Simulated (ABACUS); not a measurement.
Fe: band-structure run

The run: band-structure run of Fe (1 atom in the cell). Method and program: Kohn-Sham DFT of a periodic cell, AM05, PseudoDojo NC SR 0.4 PBEsol stringent, spin-polarised (ABACUS 3.10.1).

The structure derives from an entry of the Crystallography Open Database. It belongs to a series of runs on one base structure; here: bands on the converged density.

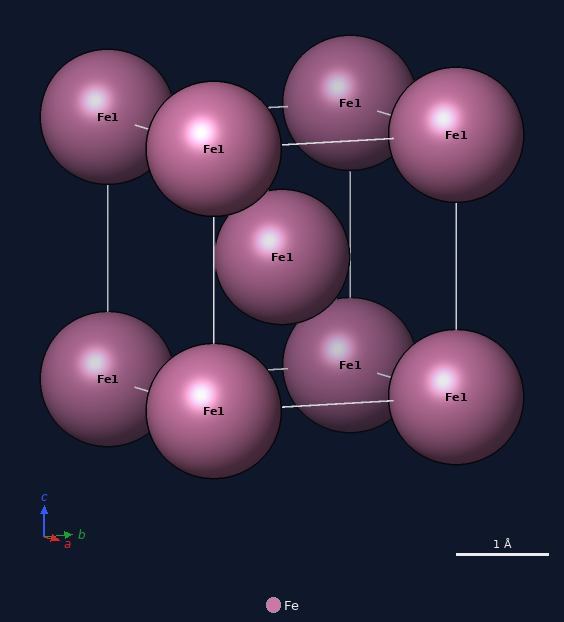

The structure (spheres-only view of the cell 2 times as large as that of the calculation, set on its symmetry axes, seen slightly off an axis; atoms are numbered from 1 in the order of the input).

The input:
```
INPUT_PARAMETERS
suffix              Fe
calculation         nscf
basis_type          pw
pseudo_dir          ./
symmetry            -1
dft_functional      GGA_X_AM05+GGA_C_AM05
ecutwfc             119.0
pseudo_rcut         10
nspin               2
nbands              20
ks_solver           dav
smearing_method     fd
smearing_sigma      0.00367493
scf_thr             1e-08
scf_nmax            100
mixing_type         broyden
mixing_beta         0.4
init_chg            file
pw_diag_thr         1e-07
out_band            1
kpar                4
```

File STRU:
```
ATOMIC_SPECIES
Fe 55.8450 Fe.upf

LATTICE_CONSTANT
1.8897261246

LATTICE_VECTORS
-1.4430000000 1.4430000000 1.4430000000
1.4430000000 -1.4430000000 1.4430000000
1.4430000000 1.4430000000 -1.4430000000

ATOMIC_POSITIONS
Direct

Fe
0.0
1
0.0000000000 0.0000000000 0.0000000000 1 1 1 mag 3
```

File KPT:
```
K_POINTS
8
Line
0.00000000 0.00000000 0.00000000 10 // G
0.50000000 -0.50000000 0.50000000 10 // H
0.00000000 0.00000000 0.50000000 10 // N
0.00000000 0.00000000 0.00000000 10 // G
0.25000000 0.25000000 0.25000000 10 // P
0.50000000 -0.50000000 0.50000000 1 // H
0.25000000 0.25000000 0.25000000 10 // P
0.00000000 0.00000000 0.50000000 1 // N
```

Hardware: 4 threads of Intel Xeon (Granite Rapids), 16 GiB of memory available, shared host.

Run as:
```bash
OMP_NUM_THREADS=1 mpirun -np 4 abacus > log
```

What the program printed:
```
ABACUS v3.10.1

               Atomic-orbital Based Ab-initio Computation at UStc

 ------------------------------------------------------------------------------------

 READING GENERAL INFORMATION
                           global_out_dir = OUT.Fe/
                           global_in_card = INPUT
                               pseudo_dir = ./
                              orbital_dir =
                                    DSIZE = 4
                                    GSIZE = 1

 READING UNITCELL INFORMATION
                                    ntype = 1
                  lattice constant (Bohr) = 1.88973
              lattice constant (Angstrom) = 1

 READING ATOM TYPE 1
                               atom label = Fe
                      L=0, number of zeta = 1
                      L=1, number of zeta = 1
                      L=2, number of zeta = 1
             number of atom for this type = 1
               magnetization of element 1 = 3

                        TOTAL ATOM NUMBER = 1
DIRECT COORDINATES
    atom                   x                   y                   z     mag                  vx                  vy                  vz
taud_Fe1            0.0000000000        0.0000000000        0.0000000000  3.0000        0.0000000000        0.0000000000        0.0000000000

                          Volume (Bohr^3) = 81.1065
                             Volume (A^3) = 12.0187

 Lattice vectors: (Cartesian coordinate: in unit of a_0)
               -1.443              +1.443              +1.443
               +1.443              -1.443              +1.443
               +1.443              +1.443              -1.443
 Reciprocal vectors: (Cartesian coordinate: in unit of 2 pi/a_0)
                   +0             +0.3465             +0.3465
              +0.3465                  +0             +0.3465
              +0.3465             +0.3465                  +0
 The esolver type has been set to : ksdft_pw

                PAO radial cut off (Bohr) = 10

 Read in pseudopotential file is Fe.upf
                     pseudopotential type = NC
          exchange-correlation functional = PBESOL
                 nonlocal core correction = 1
                        valence electrons = 16
                                     lmax = 2
                           number of zeta = 4
                     number of projectors = 6
                           L of projector = 0
                           L of projector = 0
                           L of projector = 1
                           L of projector = 1
                           L of projector = 2
                           L of projector = 2
 XC functional updated to : GGA_X_AM05+GGA_C_AM05
          exchange-correlation functional = GGA_X_AM05+GGA_C_AM05
     initial pseudo atomic orbital number = 10
 The readin total magnetization is 3

 SETUP THE ELECTRONS NUMBER
            electron number of element Fe = 16
      total electron number of element Fe = 16
            AUTOSET number of electrons:  = 16
                           occupied bands = 8
                                   NBANDS = 20
                                   NLOCAL = 9

%%%%%%%%%%%%%%%%%%%%%%%%%%%%%%%%%%%%%%%%%%%%%%%%%%%%%%%%%%%%%%%%%%%%%%%%%%%%%%%%%%%%%%%%%%%%%%%%%%%%%%%%%%
 Warning: the number of valence electrons in pseudopotential > 8 for Fe: [Ar] 3d6 4s2
 Pseudopotentials with additional electrons can yield (more) accurate outcomes, but may be less efficient.
 If you're confident that your chosen pseudopotential is appropriate, you can safely ignore this warning.
%%%%%%%%%%%%%%%%%%%%%%%%%%%%%%%%%%%%%%%%%%%%%%%%%%%%%%%%%%%%%%%%%%%%%%%%%%%%%%%%%%%%%%%%%%%%%%%%%%%%%%%%%%

 SETUP THE PLANE WAVE BASIS
 energy cutoff for charge/potential (unit:Ry) = 476
            fft grid for charge/potential = [ 36, 36, 36 ]
                        fft grid division = [ 1, 1, 1 ]
        big fft grid for charge/potential = [ 36, 36, 36 ]
                                     nbxx = 46656
                                     nrxx = 46656

 SETUP PLANE WAVES FOR CHARGE/POTENTIAL
                    number of plane waves = 14243
                         number of sticks = 801

 PARALLEL PW FOR CHARGE/POTENTIAL
     PROC   COLUMNS(POT)             PW
        1            801          14243
 --------------- sum -------------------
        1            801          14243
                            number of |g| = 167
                                  max |g| = 42.9824
                                  min |g| = 0

----------- Double Check Mixing Parameters Begin ------------
mixing_type: broyden
mixing_beta: 0.4
mixing_gg0: 1
mixing_gg0_min: 0.1
mixing_beta_mag: 1.6
mixing_gg0_mag: 0
mixing_ndim: 8
----------- Double Check Mixing Parameters End ------------

 SETUP K-POINTS
                                    nspin = 2
                                   nkstot = 62
K-POINTS DIRECT COORDINATES
 KPOINTS    DIRECT_X    DIRECT_Y    DIRECT_Z  WEIGHT
       1  0.00000000  0.00000000  0.00000000  1.0000
       2  0.05000000 -0.05000000  0.05000000  1.0000
       3  0.10000000 -0.10000000  0.10000000  1.0000
       4  0.15000000 -0.15000000  0.15000000  1.0000
       5  0.20000000 -0.20000000  0.20000000  1.0000
       6  0.25000000 -0.25000000  0.25000000  1.0000
       7  0.30000000 -0.30000000  0.30000000  1.0000
       8  0.35000000 -0.35000000  0.35000000  1.0000
       9  0.40000000 -0.40000000  0.40000000  1.0000
      10  0.45000000 -0.45000000  0.45000000  1.0000
      11  0.50000000 -0.50000000  0.50000000  1.0000
      12  0.45000000 -0.45000000  0.50000000  1.0000
      13  0.40000000 -0.40000000  0.50000000  1.0000
      14  0.35000000 -0.35000000  0.50000000  1.0000
      15  0.30000000 -0.30000000  0.50000000  1.0000
      16  0.25000000 -0.25000000  0.50000000  1.0000
      17  0.20000000 -0.20000000  0.50000000  1.0000
      18  0.15000000 -0.15000000  0.50000000  1.0000
      19  0.10000000 -0.10000000  0.50000000  1.0000
      20  0.05000000 -0.05000000  0.50000000  1.0000
      21  0.00000000  0.00000000  0.50000000  1.0000
      22  0.00000000  0.00000000  0.45000000  1.0000
      23  0.00000000  0.00000000  0.40000000  1.0000
      24  0.00000000  0.00000000  0.35000000  1.0000
      25  0.00000000  0.00000000  0.30000000  1.0000
      26  0.00000000  0.00000000  0.25000000  1.0000
      27  0.00000000  0.00000000  0.20000000  1.0000
      28  0.00000000  0.00000000  0.15000000  1.0000
      29  0.00000000  0.00000000  0.10000000  1.0000
      30  0.00000000  0.00000000  0.05000000  1.0000
[... 32 further k points ...]

           k-point number in this process = 16
       minimum distributed K point number = 15
                             nks(nspin=2) = 32
                          nkstot(nspin=2) = 124

[... K-POINTS CARTESIAN COORDINATES: 32 rows ...]

[... K-POINTS DIRECT COORDINATES: 32 rows ...]

 SETUP PLANE WAVES FOR WAVE FUNCTIONS
     energy cutoff for wavefunc (unit:Ry) = 119
              fft grid for wave functions = [ 36, 36, 36 ]
                    number of plane waves = 2347
                         number of sticks = 241

 PARALLEL PW FOR WAVE FUNCTIONS
     PROC   COLUMNS(POT)             PW
        1            241           2347
 --------------- sum -------------------
        1            241           2347

 SETUP NONLOCAL PSEUDOPOTENTIALS IN PLANE WAVE BASIS
 Fe non-local projectors:
 projector 1 L=0
 projector 2 L=0
 projector 3 L=1
 projector 4 L=1
 projector 5 L=2
 projector 6 L=2
      TOTAL NUMBER OF NONLOCAL PROJECTORS = 18

 Init Non-Local PseudoPotential table :
 Init Non-Local-Pseudopotential done.

                                     npwx = 1830

 Make real space PAO into reciprocal space.
       max mesh points in Pseudopotential = 1001
     dq(describe PAO in reciprocal space) = 0.01
                                    max q = 1313

 number of pseudo atomic orbitals for Fe is 4
WARNING: norm of atomic wavefunction # 4 of atomic type Fe is 0.999912, renormalized

 -------------------------------------------
 NONSELF-CONSISTENT
 -------------------------------------------
                                 init_chg = file
 try to read charge from file
 Read in the charge density: OUT.Fe//Fe-CHARGE-DENSITY.restart

 PW ALGORITHM --------------- ION=   1  ELEC=   1--------------------------------
 k(1/124) Iter steps (avg)=10 threshold=1e-07
 k(2/124) Iter steps (avg)=11 threshold=1e-07
 k(3/124) Iter steps (avg)=11 threshold=1e-07
 k(4/124) Iter steps (avg)=16 threshold=1e-07
 k(5/124) Iter steps (avg)=16 threshold=1e-07
 k(6/124) Iter steps (avg)=25 threshold=1e-07
 k(7/124) Iter steps (avg)=23 threshold=1e-07
 k(8/124) Iter steps (avg)=29 threshold=1e-07
 k(9/124) Iter steps (avg)=17 threshold=1e-07
 k(10/124) Iter steps (avg)=17 threshold=1e-07
 k(11/124) Iter steps (avg)=21 threshold=1e-07
 k(12/124) Iter steps (avg)=14 threshold=1e-07
 k(13/124) Iter steps (avg)=16 threshold=1e-07
 k(14/124) Iter steps (avg)=17 threshold=1e-07
 k(15/124) Iter steps (avg)=18 threshold=1e-07
 k(16/124) Iter steps (avg)=20 threshold=1e-07
 k(17/124) Iter steps (avg)=10 threshold=1e-07
 k(18/124) Iter steps (avg)=9 threshold=1e-07
 k(19/124) Iter steps (avg)=9 threshold=1e-07
 k(20/124) Iter steps (avg)=11 threshold=1e-07
 k(21/124) Iter steps (avg)=16 threshold=1e-07
 k(22/124) Iter steps (avg)=21 threshold=1e-07
 k(23/124) Iter steps (avg)=23 threshold=1e-07
 k(24/124) Iter steps (avg)=30 threshold=1e-07
 k(25/124) Iter steps (avg)=19 threshold=1e-07
 k(26/124) Iter steps (avg)=17 threshold=1e-07
 k(27/124) Iter steps (avg)=23 threshold=1e-07
 k(28/124) Iter steps (avg)=17 threshold=1e-07
 k(29/124) Iter steps (avg)=16 threshold=1e-07
 k(30/124) Iter steps (avg)=16 threshold=1e-07
 k(31/124) Iter steps (avg)=19 threshold=1e-07
 k(32/124) Iter steps (avg)=20 threshold=1e-07
[... levels at 32 k points of this process ...]

          total magnetism (Bohr mag/cell) = 2.19231
       absolute magnetism (Bohr mag/cell) = 2.30669
                        nelec for spin up = 9.09616
                      nelec for spin down = 6.90384

 Density error is 0.00000000000
                          Error Threshold = 1.00000000000e-07
----------------------------------------------------------
     Energy           Rydberg                 eV
----------------------------------------------------------
 E_KohnSham     -252.8808053723      -3440.6198678918
 E_KS(sigma->0) -252.8803542613      -3440.6137302119
 E_Harris       -252.8808053723      -3440.6198678918
 E_band         -17.1660259203       -233.5557645317
 E_one_elec     -111.0447535060      -1510.8413806871
 E_Hartree      64.8294502324        882.0499213681
 E_xc           -35.8383184818       -487.6053380915
 E_Ewald        -170.8262813949      -2324.2107951214
 E_entropy(-TS) -0.0009022220        -0.0122753599
 E_descf        0.0000000000         0.0000000000
 E_exx          0.0000000000         0.0000000000
 E_Fermi        1.2598982930         17.1417956848
----------------------------------------------------------

 charge density convergence is achieved
 final etot is -3440.6198679 eV
 EFERMI = 17.141795685 eV

 STATE ENERGY(eV) AND OCCUPATIONS    NSPIN == 2
SPIN UP :
 1/16 kpoint (Cartesian) = 0.0000 0.0000 0.0000 (1745 pws)
       1       -70.7036      0.0161290
       2       -36.6978      0.0161290
       3       -36.6978      0.0161290
       4       -36.6978      0.0161290
       5        8.73711      0.0161290
       6        14.7970      0.0161290
       7        14.7970      0.0161290
       8        14.7970      0.0161290
       9        16.0047      0.0161290
      10        16.0047      0.0161290
      11        40.7372        0.00000
      12        40.7372        0.00000
      13        40.7372        0.00000
      14        45.9079        0.00000
      15        45.9079        0.00000
      16        47.8649        0.00000
      17        47.8649        0.00000
      18        47.8649        0.00000
      19        48.2972        0.00000
      20        48.2972        0.00000

 2/16 kpoint (Cartesian) = 0.0000 0.034650 0.0000 (1793 pws)
       1       -70.7006      0.0161290
       2       -36.7091      0.0161290
       3       -36.7036      0.0161290
       4       -36.7036      0.0161290
       5        8.93547      0.0161290
       6        14.7955      0.0161290
       7        14.7955      0.0161290
       8        14.8497      0.0161290
       9        15.9180      0.0161290
      10        16.0385      0.0161290
      11        39.6164        0.00000
      12        40.5542        0.00000
      13        40.5542        0.00000
      14        44.2181        0.00000
      15        45.9365        0.00000
      16        45.9365        0.00000
      17        47.4844        0.00000
      18        47.9137        0.00000
      19        49.7138        0.00000
      20        50.8263        0.00000

 3/16 kpoint (Cartesian) = 0.0000 0.069300 0.0000 (1793 pws)
       1       -70.6917      0.0161290
       2       -36.7401      0.0161290
       3       -36.7204      0.0161290
       4       -36.7204      0.0161290
       5        9.51345      0.0161290
       6        14.8029      0.0161290
       7        14.8029      0.0161290
       8        15.0036      0.0161290
       9        15.6654      0.0161290
      10        16.1348      0.0161290
      11        37.7653        0.00000
      12        39.5713        0.00000
      13        39.5713        0.00000
      14        41.7188        0.00000
      15        45.1255        0.00000
      16        45.1255        0.00000
      17        48.0666        0.00000
      18        50.6920        0.00000
      19        51.4898        0.00000
      20        53.8641        0.00000

 4/16 kpoint (Cartesian) = 0.0000 0.10395 0.0000 (1769 pws)
       1       -70.6783      0.0161290
       2       -36.7842      0.0161290
       3       -36.7469      0.0161290
       4       -36.7469      0.0161290
       5        10.4115      0.0161290
       6        14.8500      0.0161290
       7        14.8500      0.0161290
       8        15.2453      0.0161290
       9        15.2697      0.0161290
      10        16.2917      0.0161290
      11        36.0982        0.00000
      12        37.6717        0.00000
      13        37.6717        0.00000
      14        39.3667        0.00000
      15        45.7945        0.00000
      16        45.7945        0.00000
      17        48.3420        0.00000
      18        52.9168        0.00000
      19        54.5839        0.00000
      20        57.1388        0.00000

 5/16 kpoint (Cartesian) = 0.0000 0.13860 0.0000 (1769 pws)
       1       -70.6620      0.0161290
       2       -36.8321      0.0161290
       3       -36.7808      0.0161290
       4       -36.7808      0.0161290
       5        11.4919      0.0161290
       6        14.7694      0.0161290
       7        14.9740      0.0161290
       8        14.9740      0.0161290
       9        15.5534      0.0161290
      10        16.5625      0.0161289
      11        34.7590        0.00000
      12        35.4513        0.00000
      13        35.4513        0.00000
      14        37.4015        0.00000
      15        47.3251        0.00000
      16        47.3251        0.00000
      17        48.7666        0.00000
      18        53.7917        0.00000
      19        57.2579        0.00000
      20        58.9592        0.00000

 6/16 kpoint (Cartesian) = 0.0000 0.17325 0.0000 (1773 pws)
       1       -70.6445      0.0161290
       2       -36.8756      0.0161290
       3       -36.8191      0.0161290
       4       -36.8191      0.0161290
       5        12.4639      0.0161290
       6        14.2161      0.0161290
       7        15.2051      0.0161290
       8        15.2051      0.0161290
       9        15.8997      0.0161290
      10        17.1606     0.00656481
      11        33.2317        0.00000
      12        33.2317        0.00000
      13        33.7439        0.00000
      14        35.9318        0.00000
      15        49.3569        0.00000
      16        49.3569        0.00000
      17        49.3708        0.00000
      18        51.4383        0.00000
      19        56.2532        0.00000
      20        63.7389        0.00000

[... levels at 26 further k points ...]

 --------------------------------------------
 !FINAL_ETOT_IS -3440.619867891849 eV
 --------------------------------------------

 Output bands in file: OUT.Fe/BANDS_1.dat

 Output bands in file: OUT.Fe/BANDS_2.dat
```

Standard output:
```
ABACUS v3.10.1

               Atomic-orbital Based Ab-initio Computation at UStc

 dft_functional readin is: GGA_X_AM05+GGA_C_AM05
 dft_functional in pseudopot file is: PBESOL
 Please make sure this is what you need

%%%%%%%%%%%%%%%%%%%%%%%%%%%%%%%%%%%%%%%%%%%%%%%%%%%%%%%%%%%%%%%%%%%%%%%%%%%%%%%%%%%%%%%%%%%%%%%%%%%%%%%%%
 Warning: the number of valence electrons in pseudopotential > 8 for Fe: [Ar] 3d6 4s2
 Pseudopotentials with additional electrons can yield (more) accurate outcomes, but may be less efficient.
 If you're confident that your chosen pseudopotential is appropriate, you can safely ignore this warning.
%%%%%%%%%%%%%%%%%%%%%%%%%%%%%%%%%%%%%%%%%%%%%%%%%%%%%%%%%%%%%%%%%%%%%%%%%%%%%%%%%%%%%%%%%%%%%%%%%%%%%%%%%

 UNIFORM GRID DIM        : 36 * 36 * 36
 UNIFORM GRID DIM(BIG)   : 36 * 36 * 36
func,idGGA_X_AM05 120
func,idGGA_C_AM05 135
 ---------------------------------------------------------
 ---------------------------------------------------------
 SPIN    KPOINTS         PROCESSORS  THREADS
 2       124             4           4
 ---------------------------------------------------------
 Use plane wave basis
 ---------------------------------------------------------
 ELEMENT NATOM       XC
 Fe      1
 ---------------------------------------------------------
 Initial plane wave basis and FFT box
 ---------------------------------------------------------
 -------------------------------------------
 NONSELF-CONSISTENT :
 -------------------------------------------
 START CHARGE      : file
 ITER      TMAG       AMAG        ETOT/eV          EDIFF/eV         DRHO     TIME/s
 DA1      2.19e+00   2.31e+00  -3.44061987e+03   0.00000000e+00   0.0000e+00   4.12
```

Key numbers:

- outcome: converged
- space group (tolerance 0.01 Å): Im-3m (229)
- electrons treated: 16
- Fermi energy of the self-consistent step: 16.980 eV
- net moment of the cell: 2.19 μB
- integrated absolute moment: 2.31 μB
- wall time: 4.5 s (CPU time 18 s)
- peak memory: 0.36 GiB
